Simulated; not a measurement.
## Wannier-function calculation, with input and output: BN

System: BN (P6₃mc, 4 atoms in the cell).
Method: maximally localised Wannier functions of r2SCAN bands, plane waves, PAW, no spin polarisation.

The structure derives from an entry of the Crystallography Open Database. The geometry comes from this level: r2SCAN. It belongs to a series of runs on one base structure; here: anion s p.

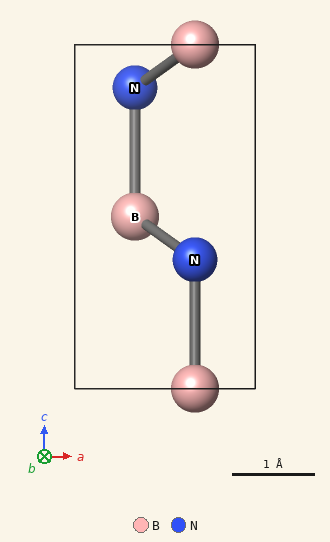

Fig. 1: The input geometry (ball-and-stick view of the cell of the calculation, along the b axis). Near neighbours in the crystal (not all of them lie inside the picture): B has 4 N at 1.56 to 1.58 Å; N has 4 B at 1.56 to 1.58 Å.

### Input file
```yaml
crystal:
  lattice:
    - [2.5439493169, 0.0, 0.0]
    - [-1.2719746584, 2.2031247344, 0.0]
    - [0.0, 0.0, 4.207816786]
  atoms:
    - { symbol: B, position: [0.6666666667, 0.3333333333, 0.0002035744] }
    - { symbol: B, position: [0.3333333333, 0.6666666667, 0.5002035744] }
    - { symbol: "N", position: [0.6666666667, 0.3333333333, 0.3747964256] }
    - { symbol: "N", position: [0.3333333333, 0.6666666667, 0.8747964256] }
kpoints:
  mp_grid: { grid: [9, 9, 6] }
  band_path:
    path:
      - [[0.0, 0.0, 0.0], [0.5, -7.608907166595e-17, -1.435092509539e-19], [0.3333333333333, 0.3333333333333, -2.870185019078e-19], [0.0, 0.0, 0.0], [-2.797847471105e-51, 6.116551578745e-36, 0.5], [0.5, -7.612841604056e-17, 0.5], [0.3333333333333, 0.3333333333333, 0.5], [-2.797847471105e-51, 6.116551578745e-36, 0.5]]
      - [[0.5, -7.612841604056e-17, 0.5], [0.5, -7.608907166595e-17, -1.435092509539e-19]]
      - [[0.3333333333333, 0.3333333333333, 0.5], [0.3333333333333, 0.3333333333333, -2.870185019078e-19]]
    npoints: 10
hamiltonian:
  xc: r2scan
scf:
  occupations: { method: fixed }
  n_extra_bands: 6
output:
  forces: false
  stress: false
  eigenvalues: true
  wannier:
    kmesh: [9, 9, 4]
    projections: [{ species: "N", l: s, shell: 2 }, { species: "N", l: p, shell: 2 }]
    minimise: true
    write_hr: true
    conv_tol: 1.0e-08
    max_iter: 3000
  write_density: true
  write_potential: true
  elf: true
  volumetric_format: npy
```

### File wannier.win
```
! dft wannier90 interface
! projections by site (counted from 0) and shell: 2 2S, 3 2S, 2 2P, 3 2P
! states of the run's bands (counted from 1): 1-8
! their least projectability: 0.8307
num_bands = 8
num_wann  = 8
num_iter  = 2000
conv_tol = 1e-8
conv_window = 5
guiding_centres = true
shell_list = 2 1
write_hr = true

begin unit_cell_cart
Ang
       2.5439493169141625  -2.8867591075852477e-11                      0.0
      -1.2719746584320815       2.2031247344021683                      0.0
                      0.0                      0.0              4.207816786
end unit_cell_cart

begin atoms_frac
B         0.6666666666666666       0.3333333333333333             0.0002035744
B         0.3333333333333333       0.6666666666666666             0.5002035744
N         0.6666666666666666       0.3333333333333333             0.3747964256
N         0.3333333333333333       0.6666666666666666             0.8747964256
end atoms_frac

mp_grid = 9 9 4
```

Hardware: 4 threads of Arm Neoverse V1, 24 GiB of memory available, shared host.

Command:
```bash
dft run input.yaml --threads 4 --pin off --max-ram 3686MiB --backend cpu --events-out ev --progress --plain --runs-dir out
```

### The program's output
```
scf.n_extra_bands = 6 over 8 filled bands (N_el = 16.0): the run solves 14 bands
Engine: dft, aarch64-unknown-linux-gnu
Pseudopotentials: kind: paw
Pseudopotential: B, paw, valence charge 3, recommended cutoff 500 eV (meta_gga), B.paw
Pseudopotential: N, paw, valence charge 5, recommended cutoff 500 eV (meta_gga), N.paw
Functional definition: r2SCAN
  parameter k0 = 0.174
  parameter k1 = 0.065
  parameter a1 = 4.9479
  exchange = r2scan_x(k0 = k0, k1 = k1, a1 = a1)
  correlation = r2scan_c
Crystal: 4 atoms, lattice volume = 23.583 Å³
Basis set: ecut = 500 eV, 591 PW (Γ), exchange–correlation on 80×80×128 points (64 copies of the dense FFT grid, shifted against one another)
Bands: 14, of which v1, the nominal top of the filled ones, is band 8 counted from 1 (7 counted from 0)
Symmetry: 12 space group operations
Space group: P63mc (ITA 186), of the structure as read, at distance tolerance 2.9e-5 Å
k-points: 48 of 486 (time reversal used)
Non-local potential: B, projectors of the file, l = 0: 2, l = 1: 2, l = 2: 1
Non-local potential: N, projectors of the file, l = 0: 2, l = 1: 2, l = 2: 1
PAW form: soft (Blöchl's): semilocal exchange-correlation on the pseudo side does not see the compensation charge
PAW frozen core: B, regenerated for the run's functional (the file was generated under x = pbe(κ = 0.804, μ = 0.2195149727645171), c = pbe(β = 0.06672455060314922))
PAW frozen core: N, regenerated for the run's functional (the file was generated under x = pbe(κ = 0.804, μ = 0.2195149727645171), c = pbe(β = 0.06672455060314922))
PAW one-centre angular grid: B, 302 points (default); XC on 160 Gauss nodes
PAW one-centre angular grid: N, 302 points (default); XC on 160 Gauss nodes
Initial density: superposition of atomic densities (neutral atoms: chi_scale 0, normalization atom), corrected by the library's trained network
Initial wavefunctions: pseudopotential atomic-orbital guess
Functional: x = r2scan, c = r2scan; τ floored in thin density (d = 2e-4 eV/Å³)
SCF iter   1: F=—  HF=-1087.747271 eV  |F-HF|=—  |Δ(HF+E_count)|=         —  Δρ=1.03e-2  dr2=1.64e-2  dr2_τ=6.48e-1  ethr=1.77e-3  ⟨swp⟩=5.1  Hψ=3208  notcnv=0  defer=185
preconditioner: auto → none  [insulator: Δε(μ)=5.734 eV  Ē_g=20.101 eV  n_scr=2 (ndim 8)  ℏωp=30.6 eV  f_vac=0.000  ε∞_Penn≈3.3]
SCF iter   2: F=—  HF=-1087.935686 eV  |F-HF|=—  |Δ(HF+E_count)|=   1.88e-1  Δρ=6.42e-3  dr2=3.86e-3  dr2_τ=2.51e-4  ethr=1.02e-4  ⟨swp⟩=2.6  Hψ=1580  notcnv=0  defer=188
SCF iter   3: F=—  HF=-1087.936095 eV  |F-HF|=—  |Δ(HF+E_count)|=   4.09e-4  Δρ=4.45e-4  dr2=2.06e-5  dr2_τ=3.95e-5  ethr=2.42e-5  ⟨swp⟩=3.0  Hψ=1064  notcnv=0  defer=189
SCF iter   4: F=—  HF=-1087.936113 eV  |F-HF|=—  |Δ(HF+E_count)|=   1.81e-5  Δρ=9.76e-5  dr2=7.88e-7  dr2_τ=1.12e-7  ethr=1.29e-7  ⟨swp⟩=2.5  Hψ=987  notcnv=0  defer=140
SCF iter   5: F=—  HF=-1087.936113 eV  |F-HF|=—  |Δ(HF+E_count)|=   5.33e-7  Δρ=3.10e-5  dr2=1.87e-7  dr2_τ=1.23e-8  ethr=4.92e-9  ⟨swp⟩=2.1  Hψ=972  notcnv=0  defer=145
SCF iter   6: F=-1087.936113 eV  HF=-1087.936113 eV  |F-HF|=2.02e-9  |Δ(HF+E_count)|=   2.21e-8  Δρ=8.73e-6  dr2=9.11e-9  dr2_τ=8.16e-10  ethr=6.25e-10  ⟨swp⟩=7.8  Hψ=2718  notcnv=0
SCF 1 converged in 6 iterations: F = -1087.936113 eV  dr2 = 9.11e-9
  greatest PAW one-centre occupation: 0.797 electrons in one spin orbital (limit 2), on the N atom at site 2 (counted from 0), in its partial waves of l = 0
```

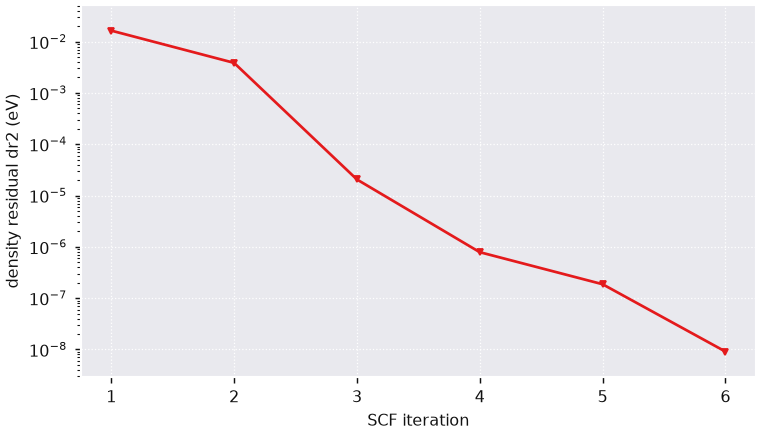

Fig. 2: Convergence of the self-consistent field: density residual dr2 against the SCF iteration. The residual falls at every step.

```
NSCF: frozen V_eff on 93 k-points
NSCF: frozen V_eff on 40 k-points
the Wannier pass solved 40 of the 324 points of its mesh, and has the states at the others by symmetry: states obtained by the crystal's operations at points that were solved too leave a residual of 3.95e-13 eV (read by the count's bands and the next), within 6.67e-6 eV
SCF converged after 6 iterations
Free energy (F): -1087.936113 eV
Harris-Foulkes:  -1087.936113 eV  (|F-HF|=2.02e-9)
Internal energy: -1087.936113 eV  (E = F + TS)
E sigma→0 (E₀):  -1087.936113 eV
Fermi energy:    11.198466 eV
--- Per-component energies (eV) ---
  E_band       = 44.227663
  E_kinetic    = 372.202273
  E_local      = -351.987172  (includes V_loc(G=0)·N_el)
  E_nonlocal   = 111.776611
  E_hartree    = 100.087039
  E_xc         = -184.708048
  E_vxc        = -255.648739  (∫ρ·V_xc dr)
  E_paw        = -418.941904  (= ΣΔE_a)
  E_vpaw       = -46.290912  (= ΣTr[D̂ρ^β])
  E_aug_tail   = 0.000040  (compensation charges beyond the density's cutoff)
  E_vtau       = 14.000504  (kinetic-family band-sum trace: ∫τ·v_τ [+ j·A + Jᵃ·Aᵃ] dr)
  E_ewald      = -716.268938
  E_core_change = -0.096013  (= ΣΔE_core)
  E_smearing   = -0.000000  (= −TS)
  E_closure    = -0.000000  (closes the sum)
  Σ components = -1087.936113   (vs F -1087.936113, Δ=0.00e0)
--- Band table (eV; the first three rows and the last of 48) ---
  k-point 0: bands = ["-10.2905", "-6.0533", "-0.1250", "8.9917", "8.9917", "10.9278", "11.1985", "11.1985", "20.3143", "20.3143", "20.5347", "21.4034", "22.7212", "24.0030"]
  k-point 1: bands = ["-10.1181", "-6.6135", "0.7439", "9.1143", "9.1143", "9.9890", "11.0161", "11.0161", "20.5186", "20.5186", "20.9463", "21.4090", "22.9379", "23.6729"]
  k-point 2: bands = ["-9.6077", "-7.7188", "2.7524", "7.8089", "9.4634", "9.4634", "10.5512", "10.5512", "21.0894", "21.0894", "21.3785", "21.4275", "22.8679", "22.8679"]
  k-point 47: bands = ["-4.7241", "-4.7241", "1.9698", "1.9698", "3.2189", "3.2189", "8.0474", "8.0474", "21.2422", "21.2422", "22.1657", "22.1657", "26.7001", "26.7001"]
Wannier search: line search 1 of at most 3000: gauge-dependent spread (as the search counts it) 2.6217166 Å², largest recent change 4.8e-1 Å² and fall left 5.4e-3 Å² against conv_tol 1.0e-8 Å², 0 stops escaped
```

### File v_z.tsv
```
# z_ang	v_es[eV]	v_tot[eV]
# format = dft-planar-average/11
# xc	r2scan
# density_cutoff_ev	2000
# datasets	B=:simpson_from_first_knot:soft:shift=0	N=:simpson_from_first_knot:soft:shift=0
# lattice	2.543949317	-0.000000000	0.000000000
# lattice	-1.271974658	2.203124734	0.000000000
# lattice	0.000000000	0.000000000	4.207816786
# sites	4
# site	5	1.271974658	0.734374911	0.000856604
# site	5	0.000000000	1.468749823	2.104764997
# site	7	1.271974658	0.734374911	1.577074691
# site	7	0.000000000	1.468749823	3.680983084
0.000000	-3.927286e0	-1.897562e1
0.131494	-1.236515e0	-1.493948e1
0.262989	1.654173e0	-1.059728e1
0.394483	4.752411e0	-6.345053e0
0.525977	7.862911e0	-2.644738e0
0.657471	1.017884e1	-2.712180e-1
0.788966	1.128346e1	7.237103e-1
0.920460	1.086349e1	-3.291343e-1
1.051954	8.824490e0	-3.377037e0
1.183448	5.651535e0	-7.707722e0
1.314943	2.144233e0	-1.238625e1
1.446437	-1.166333e0	-1.652668e1
1.577931	-4.042527e0	-2.017067e1
1.709426	-6.067504e0	-2.256770e1
1.840920	-6.749484e0	-2.326154e1
1.972414	-5.935981e0	-2.201246e1
2.103908	-3.927286e0	-1.897562e1
2.235403	-1.236515e0	-1.493948e1
2.366897	1.654173e0	-1.059728e1
2.498391	4.752411e0	-6.345053e0
2.629885	7.862911e0	-2.644738e0
2.761380	1.017884e1	-2.712180e-1
2.892874	1.128346e1	7.237103e-1
3.024368	1.086349e1	-3.291343e-1
3.155863	8.824490e0	-3.377037e0
3.287357	5.651535e0	-7.707722e0
3.418851	2.144233e0	-1.238625e1
3.550345	-1.166333e0	-1.652668e1
3.681840	-4.042527e0	-2.017067e1
3.813334	-6.067504e0	-2.256770e1
3.944828	-6.749484e0	-2.326154e1
4.076323	-5.935981e0	-2.201246e1
```

### File wannier.spreads.toml
```
omega_i_ang2 = 4.891627144114267
omega_d_ang2 = 0.0026682809698805633
omega_od_ang2 = 0.7404805874857606
omega_total_ang2 = 5.634776012569908
least_projectability = 0.8307439744557691
b_vectors_match_mmn = true
n_iter = 26
converged = true
rejected_fitted_steps = 1

[[wannier]]
r = [1.7008673634964222, 0.9819962301585741, 1.757029133395804]
spread = 0.7008421635366036

[[wannier]]
r = [1.271974658304681, 0.2391322739334654, 1.7570291330386283]
spread = 0.7008421635410373

[[wannier]]
r = [-0.4288927054316384, 1.2211285045929763, 3.8609375258456557]
spread = 0.7008421635433635

[[wannier]]
r = [0.00000000040115948505887796, 1.9639924604031462, 3.860937526157761]
spread = 0.7008421635536664

[[wannier]]
r = [0.42889270476920394, 1.2211285037441555, 3.8609375263218673]
spread = 0.7008421635575459

[[wannier]]
r = [0.8430819533133616, 0.9819962301791484, 1.7570291328974263]
spread = 0.7008421636020676

[[wannier]]
r = [1.2719746587440621, 0.7343749115399925, 1.0442343400448915]
spread = 0.7148615156074904

[[wannier]]
r = [0.000000000297011745828126, 1.4687498229854672, 3.1481427330547906]
spread = 0.7148615156280034

[[curvature_check]]
after_line_search = 15
omega_tilde_before_ang2 = 1.3010822390626036
krylov_steps = 33
lowest_ritz_value_ang2 = -1.111503161862636
residual_ang2 = 8.183433908941574e-17
settled = true
first_negative_step = 3
curvature_along_ang2 = -1.110803636544881
angle_rad = 0.8081818145846769
omega_tilde_after_ang2 = 0.8589771639547331
outcome = "escaped"

[[curvature_check]]
after_line_search = 26
omega_tilde_before_ang2 = 0.7431488684556412
krylov_steps = 28
lowest_ritz_value_ang2 = 0.8155655036226781
residual_ang2 = 6.015567523856182e-9
settled = true
outcome = "no-negative-curvature"
```

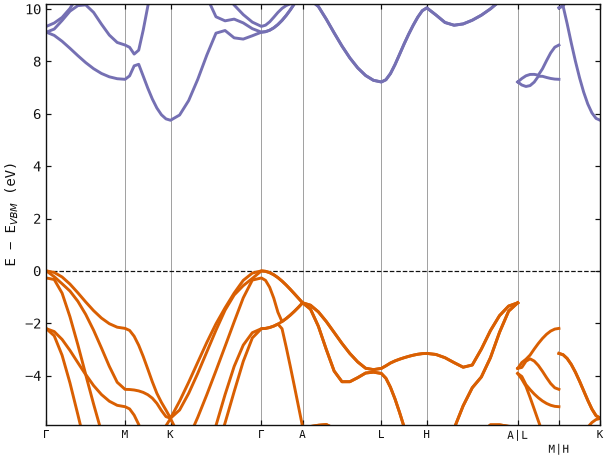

Fig. 3: Band structure along Γ–M–K–Γ–A–L–H–A|L–M|H–K, with energies from the valence-band top. There is a gap of 5.75 eV on this path, indirect, from Γ to K.

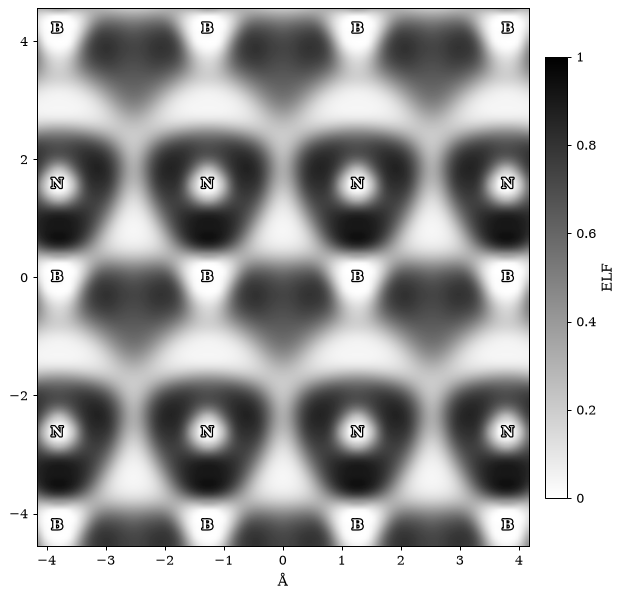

Fig. 4: ELF on the (010) plane of the conventional cell. The section cuts through B and N sites. The fields are those of the smooth PAW valence density.

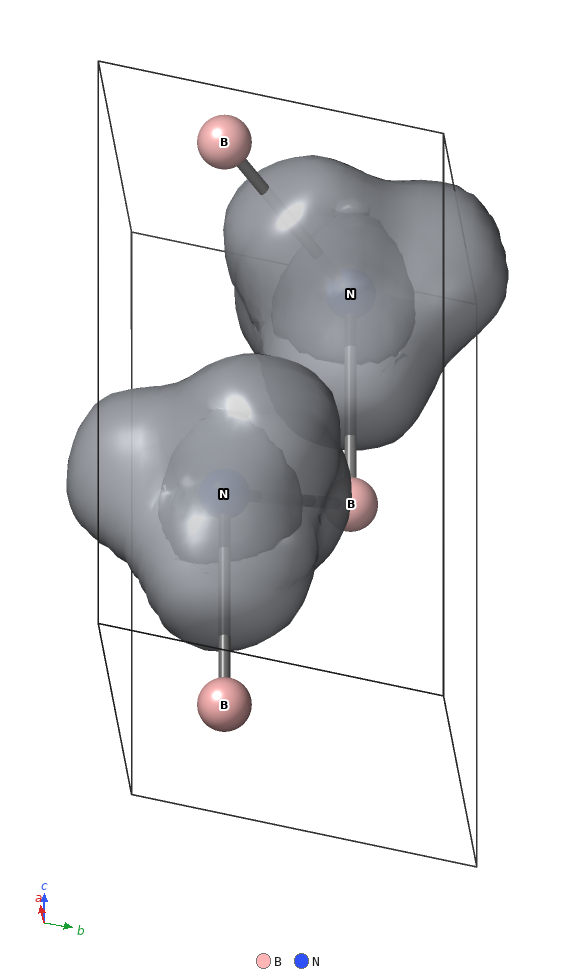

Fig. 5: Isosurface of the electron localisation function at 0.7 (grey), seen at an oblique angle. Only the valence region is drawn (cores and ρ < 0.01 e/Å³ removed). Sticks mark near contacts. The outline is the cell set on symmetry axes. Values along the shortest contacts: B–N (1.56 Å): the ELF peaks at about 0.95 between the atoms (a polar covalent bond).

### Results in brief

```tsv
quantity	value
outcome	converged
space group (tolerance 0.01 Å)	P6₃mc (186)
electrons treated	16
free energy	−1087.9361 eV
total spread of the Wannier functions	5.635 Å²
Fermi energy	11.198 eV
gap on the k-point mesh	5.75 eV
wall time	2.7 s (CPU time 9.4 s)
peak memory	0.34 GiB
```
